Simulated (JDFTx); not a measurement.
# Band-structure run of GaAs

GaAs (P6₃mc, 4 atoms in the cell), computed with Kohn-Sham DFT of a periodic cell, PBE, PseudoDojo-SR-PBE-0.5-standard, no spin polarisation (JDFTx 1.7.0 (patched build)).

The structure derives from a Materials Project entry.

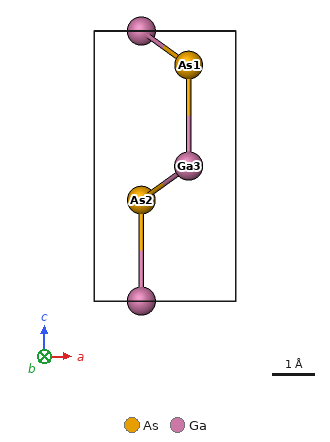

Figure 1. The input geometry (ball-and-stick view of the cell of the calculation, along the b axis; atoms are numbered from 1 in the order of the input).

Input file
```
lattice \
    7.5467921916    -3.7733960958     0.0000000000 \
    0.0000000000     6.5357137549     0.0000000000 \
    0.0000000000     0.0000000000    12.4459425960
coords-type Cartesian
ion As     3.7733960962     2.1785712514    10.8779517194 1
ion As    -0.0000000004     4.3571425035     4.6549804214 1
ion Ga     3.7733960962     2.1785712514     6.2227734075 1
ion Ga    -0.0000000004     4.3571425035    12.4457447055 1

ion-species pseudo/As.upf
ion-species pseudo/Ga.upf
elec-cutoff 42 336
elec-ex-corr gga-PBE
elec-smearing Fermi 0.0018374661
elec-n-bands 37
electronic-minimize nIterations 30 energyDiffThreshold 1e-06
davidson-band-ratio 1.3
forces-output-coords Cartesian
include path.kpoints
symmetries none
fix-electron-density run.$VAR

dump-name bands.$VAR
dump End Ecomponents EigStats BandEigs Kpoints Forces
```

File path.kpoints
```
kpoint +0.0000000000 +0.0000000000 +0.0000000000 0.020000000000
kpoint +0.0833333333 +0.0000000000 +0.0000000000 0.020000000000
kpoint +0.1666666667 +0.0000000000 +0.0000000000 0.020000000000
kpoint +0.2500000000 +0.0000000000 +0.0000000000 0.020000000000
kpoint +0.3333333333 +0.0000000000 +0.0000000000 0.020000000000
kpoint +0.4166666667 +0.0000000000 +0.0000000000 0.020000000000
kpoint +0.5000000000 +0.0000000000 +0.0000000000 0.020000000000
kpoint +0.4444444444 +0.1111111111 +0.0000000000 0.020000000000
kpoint +0.3888888889 +0.2222222222 +0.0000000000 0.020000000000
kpoint +0.3333333333 +0.3333333333 +0.0000000000 0.020000000000
kpoint +0.2916666667 +0.2916666667 +0.0000000000 0.020000000000
kpoint +0.2500000000 +0.2500000000 +0.0000000000 0.020000000000
kpoint +0.2083333333 +0.2083333333 +0.0000000000 0.020000000000
kpoint +0.1666666667 +0.1666666667 +0.0000000000 0.020000000000
kpoint +0.1250000000 +0.1250000000 +0.0000000000 0.020000000000
kpoint +0.0833333333 +0.0833333333 +0.0000000000 0.020000000000
kpoint +0.0416666667 +0.0416666667 +0.0000000000 0.020000000000
kpoint +0.0000000000 +0.0000000000 +0.0000000000 0.020000000000
kpoint +0.0000000000 +0.0000000000 +0.1666666667 0.020000000000
kpoint +0.0000000000 +0.0000000000 +0.3333333333 0.020000000000
kpoint +0.0000000000 +0.0000000000 +0.5000000000 0.020000000000
kpoint +0.0714285714 +0.0000000000 +0.5000000000 0.020000000000
kpoint +0.1428571429 +0.0000000000 +0.5000000000 0.020000000000
kpoint +0.2142857143 +0.0000000000 +0.5000000000 0.020000000000
kpoint +0.2857142857 +0.0000000000 +0.5000000000 0.020000000000
kpoint +0.3571428571 +0.0000000000 +0.5000000000 0.020000000000
kpoint +0.4285714286 +0.0000000000 +0.5000000000 0.020000000000
kpoint +0.5000000000 +0.0000000000 +0.5000000000 0.020000000000
kpoint +0.4583333333 +0.0833333333 +0.5000000000 0.020000000000
kpoint +0.4166666667 +0.1666666667 +0.5000000000 0.020000000000
kpoint +0.3750000000 +0.2500000000 +0.5000000000 0.020000000000
kpoint +0.3333333333 +0.3333333333 +0.5000000000 0.020000000000
kpoint +0.2962962963 +0.2962962963 +0.5000000000 0.020000000000
kpoint +0.2592592593 +0.2592592593 +0.5000000000 0.020000000000
kpoint +0.2222222222 +0.2222222222 +0.5000000000 0.020000000000
kpoint +0.1851851852 +0.1851851852 +0.5000000000 0.020000000000
kpoint +0.1481481481 +0.1481481481 +0.5000000000 0.020000000000
kpoint +0.1111111111 +0.1111111111 +0.5000000000 0.020000000000
kpoint +0.0740740741 +0.0740740741 +0.5000000000 0.020000000000
kpoint +0.0370370370 +0.0370370370 +0.5000000000 0.020000000000
kpoint +0.0000000000 +0.0000000000 +0.5000000000 0.020000000000
kpoint +0.5000000000 +0.0000000000 +0.5000000000 0.020000000000
kpoint +0.5000000000 +0.0000000000 +0.3750000000 0.020000000000
kpoint +0.5000000000 +0.0000000000 +0.2500000000 0.020000000000
kpoint +0.5000000000 +0.0000000000 +0.1250000000 0.020000000000
kpoint +0.5000000000 +0.0000000000 +0.0000000000 0.020000000000
kpoint +0.3333333333 +0.3333333333 +0.0000000000 0.020000000000
kpoint +0.3333333333 +0.3333333333 +0.1666666667 0.020000000000
kpoint +0.3333333333 +0.3333333333 +0.3333333333 0.020000000000
kpoint +0.3333333333 +0.3333333333 +0.5000000000 0.020000000000
```

Run as:
```bash
jdftx -c 1 -i bands.in -o bands.out
```

Log
```
*************** JDFTx 1.7.0 (patched build) ***************

Input parsed successfully to the following command list (including defaults):
[... the input with its defaults ...]

---------- Initializing the Grid ----------
R =
[      7.54679      -3.7734            0  ]
[            0      6.53571            0  ]
[            0            0      12.4459  ]
unit cell volume = 613.88
G =
[   0.832564   0.480681         -0  ]
[          0   0.961362          0  ]
[          0         -0   0.504838  ]
Minimum fftbox size, Smin = [  64  64  104  ]
Chosen fftbox size, S = [  64  64  108  ]

---------- Initializing tighter grid for wavefunction operations ----------
R =
[      7.54679      -3.7734            0  ]
[            0      6.53571            0  ]
[            0            0      12.4459  ]
unit cell volume = 613.88
G =
[   0.832564   0.480681         -0  ]
[          0   0.961362          0  ]
[          0         -0   0.504838  ]
Minimum fftbox size, Smin = [  48  48  76  ]
Chosen fftbox size, S = [  48  48  80  ]

---------- Exchange Correlation functional ----------
Initalized PBE GGA exchange.
Initalized PBE GGA correlation.

---------- Setting up pseudopotentials ----------
Width of ionic core gaussian charges (only for fluid interactions / plotting) set to 0

Reading pseudopotential file 'pseudo/As.upf':
  'As' pseudopotential, 'PBE' functional
  Generated using ONCVPSP code by D. R. Hamann
  15 valence electrons, 3 orbitals, 6 projectors, 1001 radial grid points, with lMax = 2
    3D    l: 2   occupation: 10.0   eigenvalue: -1.493697
    4S    l: 0   occupation:  2.0   eigenvalue: -0.532653
    4P    l: 1   occupation:  3.0   eigenvalue: -0.190913
  Core radius for overlap checks: 1.74 bohrs.

Reading pseudopotential file 'pseudo/Ga.upf':
  'Ga' pseudopotential, 'PBE' functional
  Generated using ONCVPSP code by D. R. Hamann
  13 valence electrons, 3 orbitals, 6 projectors, 1001 radial grid points, with lMax = 2
    3D    l: 2   occupation: 10.0   eigenvalue: -0.703915
    4S    l: 0   occupation:  2.0   eigenvalue: -0.328859
    4P    l: 1   occupation:  1.0   eigenvalue: -0.094784
  Core radius for overlap checks: 1.84 bohrs.

Initialized 2 species with 4 total atoms.

Folded 50 k-points by 1x1x1 to 50 k-points.

---------- Setting up k-points, bands, fillings ----------
No reducable k-points.
Computing the number of bands and number of electrons
Calculating initial fillings.
nElectrons:  56.000000   nBands: 37   nStates: 50

----- Setting up reduced wavefunction bases (one per k-point) -----
average nbasis = 7968.520 , ideal nbasis = 7980.887

---------- Setting up ewald sum ----------
Optimum gaussian width for ewald sums = 2.691087 bohr.
Real space sum over 1089 unit cells with max indices [  5  5  4  ]
Reciprocal space sum over 2873 terms with max indices [  6  6  8  ]

---------- Allocating electronic variables ----------
Reading n from file 'run.n' ... done
Initializing wave functions:  linear combination of atomic orbitals
Note: number of bands (37) exceeds available atomic orbitals (36)

----------- Band structure minimization -------------
Minimization will be done independently for each quantum number.

---- Minimization of quantum number:     0  [ +0.0000000 +0.0000000 +0.0000000 ]  0.040000000 ----
BandDavidson: Iter:   0  Eband: -0.216062967207105
BandDavidson: Iter:   1  Eband: -0.239356121260940  dEband: -2.329315e-02
BandDavidson: Iter:   2  Eband: -0.244317346232656  dEband: -4.961225e-03
BandDavidson: Iter:   3  Eband: -0.247469287906208  dEband: -3.151942e-03
[... 725 lines of inner loops ...]
BandDavidson: Iter:   9  Eband: -0.250746150686982  dEband: -1.800348e-06
BandDavidson: Iter:  10  Eband: -0.250746976720741  dEband: -8.260338e-07
BandDavidson: Converged (dEband<1.000000e-06)
	FillingsUpdate:  mu: +0.334837085  nElectrons: 56.000000
WARNING: these k-points are no uniform mesh, so that mu and the fillings of partly filled bands are only those of these points: take mu from the calculation that made the density or potential.

Dumping 'bands.eigStats' ...
	eMin: -0.969861 at state 0 ( [ +0.000000 +0.000000 +0.000000 ] spin 0 )
	HOMO: +0.325755 at state 17 ( [ +0.000000 +0.000000 +0.000000 ] spin 0 )
	mu  : +0.334837
	LUMO: +0.342404 at state 0 ( [ +0.000000 +0.000000 +0.000000 ] spin 0 )
	eMax: +0.724754 at state 41 ( [ +0.500000 +0.000000 +0.500000 ] spin 0 )
	HOMO-LUMO gap: +0.016649
	Optical gap  : +0.016649 at state 0 ( [ +0.000000 +0.000000 +0.000000 ] spin 0 )
Done!
```

Key numbers

```tsv
quantity	value
outcome	converged
space group (tolerance 0.01 Å)	P6₃mc (186)
electrons treated	56
Fermi energy	9.108 eV
gap on the band path	0.45 eV
hardware	1 thread of Intel Xeon (Sapphire Rapids), 16 GiB of memory available, shared host
wall time	2.4 min
peak memory	0.36 GiB
```

Remarks

Points of doubt noted for this run: coarse mesh. The k-point mesh is coarse for a cell of this size, so the results may not be converged.
